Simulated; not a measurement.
**Single-point calculation, with input and output: Y**

System: Y (2 atoms in the cell).
Method: DFT, PBE, PAW with the program's default frozen-core files, scalar-relativistic, spin-polarised.

The structure derives from an entry of the Crystallography Open Database. It belongs to a series of runs on one base structure; here: total moment held at 0 μB, PAW files. Figures and captions count atoms from 1; the log counts them from 0 in places.

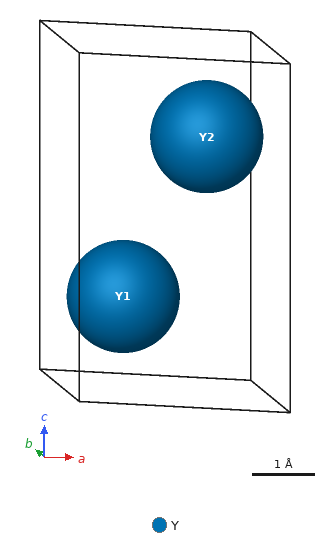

*The input geometry (spheres-only view of the cell of the calculation, seen slightly off an axis; atoms are numbered from 1 in the order of the input).*

## Key numbers

- outcome: converged
- space group (tolerance 0.01 Å): P6₃/mmc (194)
- electrons treated: 22
- free energy: −7697.3768 eV
- Fermi energy: 9.276 eV
- net moment of the cell: 0.00 μB
- integrated absolute moment: 0.00 μB
- pressure: −0.12 GPa
- largest force (length of the vector): under 0.001 eV/Å
- hardware: 1 thread of Arm Neoverse V2, 24 GiB of memory available, shared host
- wall time: 2.4 s
- peak memory: 0.33 GiB

## Notes

The program warns: the SCF threshold is looser than advised for the printed stress.

## Input file
```yaml
crystal:
  lattice:
    - [3.6474, 0.0, 0.0]
    - [-1.8237, 3.1587410578, 0.0]
    - [0.0, 0.0, 5.7306]
  atoms:
    - { symbol: "Y", position: [0.3333333333, 0.6666666667, 0.25] }
    - { symbol: "Y", position: [0.6666666667, 0.3333333333, 0.75] }
magnetization:
  spin_polarized: true
  initial_magnetization: 0.0
  spin_locking: { lock_magnetization: hard }
kpoints:
  mp_grid: { grid: [9, 9, 5] }
scf:
  occupations: { method: fermi_dirac, width: 0.08 }
  lower_state_search: "off"
hamiltonian:
  xc: pbe
  pseudopotentials: { kind: paw }
output:
  forces: true
  stress: true
  eigenvalues: true
  write_density: true
  write_potential: true
  elf: true
  volumetric_format: npy
```

Run as:
```bash
dft run input.yaml --threads 1 --pin off --max-ram 3072MiB --backend cpu --events-out ev --progress --plain --runs-dir out
```

## What the program printed
```
Warning: output.stress: scf.convergence.dr2_threshold = 1e-7 eV (the SCF's general default) is looser than the 2e-10 eV advised for a printed stress (1e-10 eV for each atom of the cell: 2). What an SCF threshold leaves in a stress goes as its square root, and in the free energy as the threshold itself, and one threshold admits the most on a small cell: of the crystals measured, under no hybrid functional and no lock of the moments, on runs that ended without the residual-converged pass, on stresses that held no estimate of that error, the worst erred by over 100 MPa in a component at 1e-7 eV an atom and by under 5 at 1e-10. Set scf.convergence.dr2_threshold to 2e-10 eV or tighter. The threshold is an SCF's pass mark: one that does not reach it within its budget of iterations ends unconverged, or closes short of it on a stop that the run arms, and scf.convergence.dr2_threshold's page says what that costs each kind of run
Engine: dft, aarch64-unknown-linux-gnu
Pseudopotentials: kind: paw
Pseudopotential: Y, paw, valence charge 11, recommended cutoff 420 eV (normal), Y.paw
Functional definition: PBE
  parameter kappa = 0.804
  parameter beta = 0.06672455060314922
  exchange = pbe_x(kappa = kappa, mu = beta*pi^2/3)
  correlation = pbe_c(beta = beta)
Crystal: 2 atoms, lattice volume = 66.023 Å³
Basis set: ecut = 420 eV, 1267 PW (Γ), exchange–correlation on 50×50×80 points (8 copies of the dense FFT grid, shifted against one another)
Bands: 15, of which v1, the nominal top of the filled ones, is band 11 counted from 1 (10 counted from 0)
Symmetry: 24 space group operations
Space group: P63/mmc (ITA 194), of the structure as read, at distance tolerance 4.0e-5 Å
k-points: 36 of 405
Non-local potential: Y, projectors of the file, l = 0: 3, l = 1: 2, l = 2: 2, l = 3: 1
PAW form: soft (Blöchl's): semilocal exchange-correlation on the pseudo side does not see the compensation charge
PAW one-centre angular grid: Y, 590 points (default); XC on 64 Gauss nodes
Initial density: superposition of atomic densities (chi_scale 0.1, normalization cell)
Initial wavefunctions: pseudopotential atomic-orbital guess
Functional: x = pbe(κ = 0.804, μ = 0.2195149727645171), c = pbe(β = 0.06672455060314922)
iter 1 solved again at ethr=8.54e-4 eV; its pass at ethr=3.10e-3 eV (dr2=1.88e-1 eV) is discarded
SCF iter   1: F=—  HF=-7697.423079 eV  |F-HF|=—  |Δ(HF+E_count)|=         —  Δρ=6.70e-3 (↑6.70e-3 ↓6.70e-3)  dr2=1.85e-1  dr2_m=0.00e0  M=0.000 μB ∫|m|=0.000 μB  β_m=0.30  ethr=8.54e-4  ⟨swp⟩=1.0  Hψ=3193  notcnv=0
preconditioner: auto → Kerker (q_TF=auto, 2.272 Å⁻¹)  [metal: Δε(μ)=0.036 eV  Ē_g=2.580 eV  σ=0.080 eV  W_gap=0.11  n_scr=22 (ndim 8)  ℏωp=11.2 eV  f_vac=0.000  D(μ)=4.03/eV (n_scr^D=36)]
spin=Collinear: Kerker preconditioning applied to the charge; magnetization (m = ρ↑ − ρ↓) channel mixes plain (no charge-response kernel on spin).
SCF iter   2: F=—  HF=-7697.404375 eV  |F-HF|=—  |Δ(HF+E_count)|=   1.87e-2  Δρ=5.28e-3 (↑5.28e-3 ↓5.28e-3)  dr2=1.16e-1  dr2_m=0.00e0  M=0.000 μB ∫|m|=0.000 μB  β_m=0.60  ethr=8.39e-4  ⟨swp⟩=1.0  Hψ=540  notcnv=0
SCF iter   3: F=—  HF=-7697.376759 eV  |F-HF|=—  |Δ(HF+E_count)|=   2.76e-2  Δρ=1.02e-3 (↑1.02e-3 ↓1.02e-3)  dr2=2.59e-3  dr2_m=0.00e0  M=0.000 μB ∫|m|=0.000 μB  β_m=0.82  ethr=5.26e-4  ⟨swp⟩=2.8  Hψ=1025  notcnv=0
SCF iter   4: F=—  HF=-7697.376742 eV  |F-HF|=—  |Δ(HF+E_count)|=   1.71e-5  Δρ=1.26e-4 (↑1.26e-4 ↓1.26e-4)  dr2=5.18e-5  dr2_m=0.00e0  M=0.000 μB ∫|m|=0.000 μB  β_m=0.91  ethr=1.18e-5  ⟨swp⟩=1.0  Hψ=540  notcnv=0
SCF iter   5: F=—  HF=-7697.376750 eV  |F-HF|=—  |Δ(HF+E_count)|=   7.25e-6  Δρ=3.03e-5 (↑3.03e-5 ↓3.03e-5)  dr2=1.90e-6  dr2_m=0.00e0  M=0.000 μB ∫|m|=0.000 μB  β_m=0.96  ethr=2.35e-7  ⟨swp⟩=2.9  Hψ=959  notcnv=0
SCF iter   6: F=-7697.376750 eV  HF=-7697.376750 eV  |F-HF|=2.56e-8  |Δ(HF+E_count)|=   6.07e-7  Δρ=5.59e-6 (↑5.59e-6 ↓5.59e-6)  dr2=8.27e-8  dr2_m=0.00e0  M=0.000 μB ∫|m|=0.000 μB  ethr=4.55e-10  ⟨swp⟩=5.8  Hψ=3108  notcnv=0
SCF 1 converged in 6 iterations: F = -7697.376750 eV  dr2 = 8.27e-8
  greatest PAW one-centre occupation: 0.994 electrons in one spin orbital (limit 2), on the Y atom at site 1 (counted from 0), in its partial waves of l = 0
```

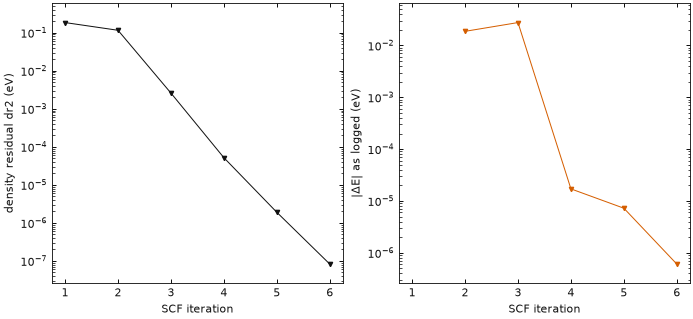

*Convergence of the self-consistent field: density residual dr2 and size of the energy change against the SCF iteration.*

The residual falls at every step.

```
SCF converged after 6 iterations
Stability checked in part: among states of this total moment the steps that led to this state did not find it unstable. No probe was made; neither looks for a lower state of another moment (fixed_total_moment; see scf.lower_state_search)
Magnetization: 0.0000 μB (11.0000 up, 11.0000 down)
Absolute magnetization: 0.0000 μB (∫|ρ↑−ρ↓|)
Spin contamination: 0.0000 ħ² per cell (⟨S²⟩ above its minimum at these occupations)
Per-site moments (μB) at R_I (Å): [(0.0, 1.466810385663929), (0.0, 1.466810385663929)]
Free energy (F): -7697.376750 eV
Harris-Foulkes:  -7697.376750 eV  (|F-HF|=2.56e-8)
Internal energy: -7697.293785 eV  (E = F + TS)
E sigma→0 (E₀):  -7697.335268 eV
Entropy (-TS):   -0.082965 eV (-41.483 meV/atom)
Fermi energy:    9.276278 (↑ 9.276278, ↓ 9.276278) eV
--- Per-component energies (eV) ---
  E_band       = -245.085319
  E_kinetic    = 608.695817
  E_local      = -1232.309648  (includes V_loc(G=0)·N_el)
  E_nonlocal   = 100.221840
  E_hartree    = 390.820952
  E_xc         = -345.664046
  E_vxc        = -396.789417  (∫ρ·V_xc dr)
  E_paw        = -5650.709590  (= ΣΔE_a)
  E_vpaw       = -106.544680  (= ΣTr[D̂ρ^β])
  E_aug_tail   = 0.000007  (compensation charges beyond the density's cutoff)
  E_ewald      = -1568.349115
  E_smearing   = -0.082965  (= −TS)
  E_closure    = 0.000000  (closes the sum)
  Σ components = -7697.376750   (vs F -7697.376750, Δ=0.00e0)
--- Forces (eV/Å), atoms counted from 1 ---
  atom   1  Y     -0.00000000    -0.00000000    -0.00000000
  atom   2  Y     -0.00000000     0.00000000     0.00000000
  max |Σ_I F_I| component: 2.78e-17 eV/Å
--- Stress (GPa, compression-positive) ---
        0.013304      -0.000000       0.000000
       -0.000000       0.013304      -0.000000
        0.000000      -0.000000      -0.388344
  P = ⅓ Tr σ = -0.1206 GPa (-1.206 kbar)
--- Band table (eV; the first three rows and the last of 72) ---
  k-point 0 ↑: bands = ["-33.3851", "-33.3133", "-13.6693", "-13.1984", "-13.1984", "-13.1111", "-13.1111", "-13.0835", "4.6367", "7.4396", "10.1325", "11.0291", "11.0291", "11.3140", "11.6279"]
  k-point 1 ↑: bands = ["-33.3783", "-33.3202", "-13.6162", "-13.1901", "-13.1901", "-13.1425", "-13.1195", "-13.1195", "4.8929", "7.2319", "9.9614", "10.9153", "10.9153", "11.0685", "11.4254"]
  k-point 2 ↑: bands = ["-33.3605", "-33.3383", "-13.4745", "-13.2937", "-13.1684", "-13.1684", "-13.1414", "-13.1414", "5.5957", "6.5211", "10.0103", "10.5027", "10.8799", "10.8799", "11.0787"]
  k-point 35 ↓: bands = ["-33.3103", "-33.3103", "-13.5382", "-13.5382", "-13.4372", "-13.3784", "-13.1907", "-13.1907", "8.8508", "8.8736", "8.8736", "8.9111", "9.7517", "9.7517", "11.7659"]
```

## File rho_z.tsv
```
# z_ang	rho[e/angstrom^3]	rho_spin[e/angstrom^3]
# format = dft-planar-average/11
# lattice	3.647400000	0.000000000	0.000000000
# lattice	-1.823700000	3.158741058	0.000000000
# lattice	0.000000000	0.000000000	5.730600000
# sites	2
# site	39	0.000000000	2.105827372	1.432650000
# site	39	1.823700000	1.052913686	4.297950000
0.000000	1.005931e-1	0.000000e0
0.143265	1.034113e-1	0.000000e0
0.286530	1.137156e-1	0.000000e0
0.429795	1.375409e-1	0.000000e0
0.573060	1.851827e-1	0.000000e0
0.716325	2.659977e-1	0.000000e0
0.859590	3.778353e-1	0.000000e0
1.002855	4.997441e-1	0.000000e0
1.146120	6.002694e-1	0.000000e0
1.289385	6.593834e-1	0.000000e0
1.432650	6.775558e-1	0.000000e0
1.575915	6.593834e-1	0.000000e0
1.719180	6.002694e-1	0.000000e0
1.862445	4.997441e-1	0.000000e0
2.005710	3.778353e-1	0.000000e0
2.148975	2.659977e-1	0.000000e0
2.292240	1.851827e-1	0.000000e0
2.435505	1.375409e-1	0.000000e0
2.578770	1.137156e-1	0.000000e0
2.722035	1.034113e-1	0.000000e0
2.865300	1.005931e-1	0.000000e0
3.008565	1.034113e-1	0.000000e0
3.151830	1.137156e-1	0.000000e0
3.295095	1.375409e-1	0.000000e0
3.438360	1.851827e-1	0.000000e0
3.581625	2.659977e-1	0.000000e0
3.724890	3.778353e-1	0.000000e0
3.868155	4.997441e-1	0.000000e0
4.011420	6.002694e-1	0.000000e0
4.154685	6.593834e-1	0.000000e0
4.297950	6.775558e-1	0.000000e0
4.441215	6.593834e-1	0.000000e0
4.584480	6.002694e-1	0.000000e0
4.727745	4.997441e-1	0.000000e0
4.871010	3.778353e-1	0.000000e0
5.014275	2.659977e-1	0.000000e0
5.157540	1.851827e-1	0.000000e0
5.300805	1.375409e-1	0.000000e0
5.444070	1.137156e-1	0.000000e0
5.587335	1.034113e-1	0.000000e0
```

## File v_z.tsv
```
# z_ang	v_es[eV]	v_tot_up[eV]	v_tot_dn[eV]
# format = dft-planar-average/11
# xc	pbe
# density_cutoff_ev	1680
# datasets	Y=:simpson_from_first_knot:soft
# lattice	3.647400000	0.000000000	0.000000000
# lattice	-1.823700000	3.158741058	0.000000000
# lattice	0.000000000	0.000000000	5.730600000
# sites	2
# site	39	0.000000000	2.105827372	1.432650000
# site	39	1.823700000	1.052913686	4.297950000
0.000000	1.006109e1	2.291709e0	2.291709e0
0.143265	9.872208e0	2.113556e0	2.113556e0
0.286530	9.306395e0	1.456980e0	1.456980e0
0.429795	8.278476e0	1.388013e-1	1.388013e-1
0.573060	6.593204e0	-2.035838e0	-2.035838e0
0.716325	4.308674e0	-4.967109e0	-4.967109e0
0.859590	1.809978e0	-8.180132e0	-8.180132e0
1.002855	-4.736592e-1	-1.114996e1	-1.114996e1
1.146120	-2.245171e0	-1.347305e1	-1.347305e1
1.289385	-3.350544e0	-1.492978e1	-1.492978e1
1.432650	-3.724383e0	-1.542141e1	-1.542141e1
1.575915	-3.350544e0	-1.492978e1	-1.492978e1
1.719180	-2.245171e0	-1.347305e1	-1.347305e1
1.862445	-4.736592e-1	-1.114996e1	-1.114996e1
2.005710	1.809978e0	-8.180132e0	-8.180132e0
2.148975	4.308674e0	-4.967109e0	-4.967109e0
2.292240	6.593204e0	-2.035838e0	-2.035838e0
2.435505	8.278476e0	1.388013e-1	1.388013e-1
2.578770	9.306395e0	1.456980e0	1.456980e0
2.722035	9.872208e0	2.113556e0	2.113556e0
2.865300	1.006109e1	2.291709e0	2.291709e0
3.008565	9.872208e0	2.113556e0	2.113556e0
3.151830	9.306395e0	1.456980e0	1.456980e0
3.295095	8.278476e0	1.388013e-1	1.388013e-1
3.438360	6.593204e0	-2.035838e0	-2.035838e0
3.581625	4.308674e0	-4.967109e0	-4.967109e0
3.724890	1.809978e0	-8.180132e0	-8.180132e0
3.868155	-4.736592e-1	-1.114996e1	-1.114996e1
4.011420	-2.245171e0	-1.347305e1	-1.347305e1
4.154685	-3.350544e0	-1.492978e1	-1.492978e1
4.297950	-3.724383e0	-1.542141e1	-1.542141e1
4.441215	-3.350544e0	-1.492978e1	-1.492978e1
4.584480	-2.245171e0	-1.347305e1	-1.347305e1
4.727745	-4.736592e-1	-1.114996e1	-1.114996e1
4.871010	1.809978e0	-8.180132e0	-8.180132e0
5.014275	4.308674e0	-4.967109e0	-4.967109e0
5.157540	6.593204e0	-2.035838e0	-2.035838e0
5.300805	8.278476e0	1.388013e-1	1.388013e-1
5.444070	9.306395e0	1.456980e0	1.456980e0
5.587335	9.872208e0	2.113556e0	2.113556e0
```

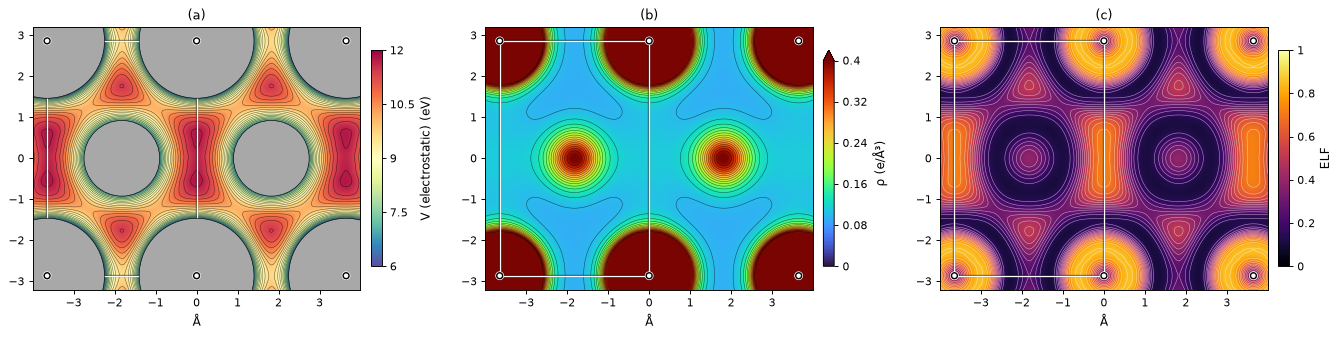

*(a) electrostatic potential energy of an electron; (b) valence electron density; (c) ELF on the (010) plane of the conventional cell. Circles mark the nuclei in the plane (Y). Grey discs, where drawn, cover atomic cores.*

Atoms in the plane: Y. Y–Y (3.65 Å): the density is about 0.09 e/Å³ at the midpoint; the ELF is about 0.25 at the midpoint (no localised pair between them). Away from the nuclei the density in this plane falls to 0.09 e/Å³ at its lowest. The strong features right at Y lie inside the PAW spheres (semicore, d or f shells) and say nothing about bonding. Outside the cores the potential energy rises away from the atoms and is highest about 2.2 Å from the nearest atoms; outside the discs it spans about 5 eV, and its zero is arbitrary. The fields are those of the smooth PAW valence density.

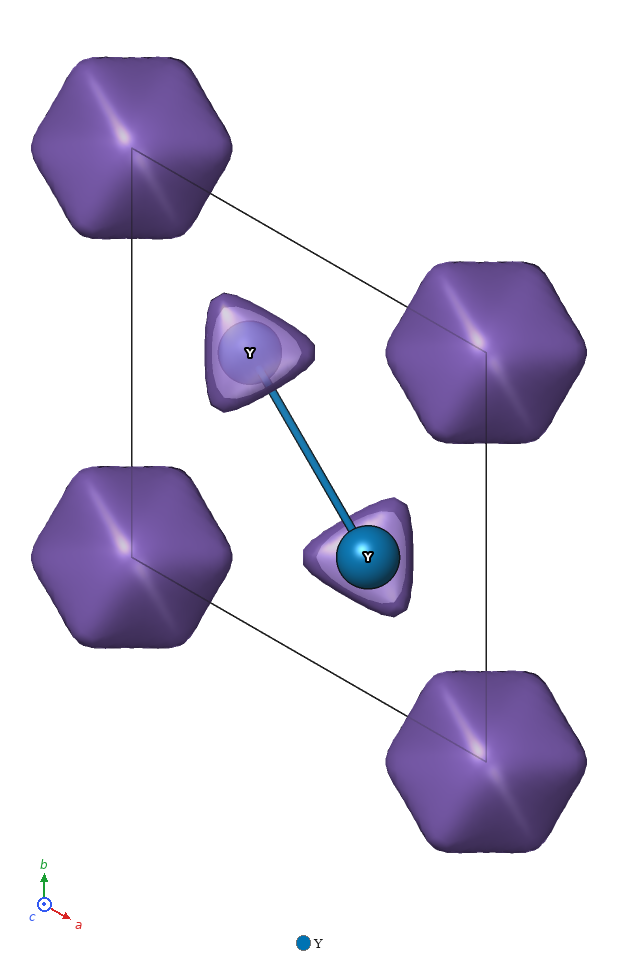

*Isosurface of the electron localisation function at 0.55 (purple), seen along the c axis. Only the valence region is drawn (cores and ρ < 0.01 e/Å³ removed). Sticks mark near contacts. The outline is the cell set on symmetry axes.*

Profiles from the grid: Y–Y (3.56 Å): the ELF is about 0.20 at the midpoint (no localised pair between them). Y–Y (3.65 Å): the ELF is about 0.25 at the midpoint (no shared electron pair).
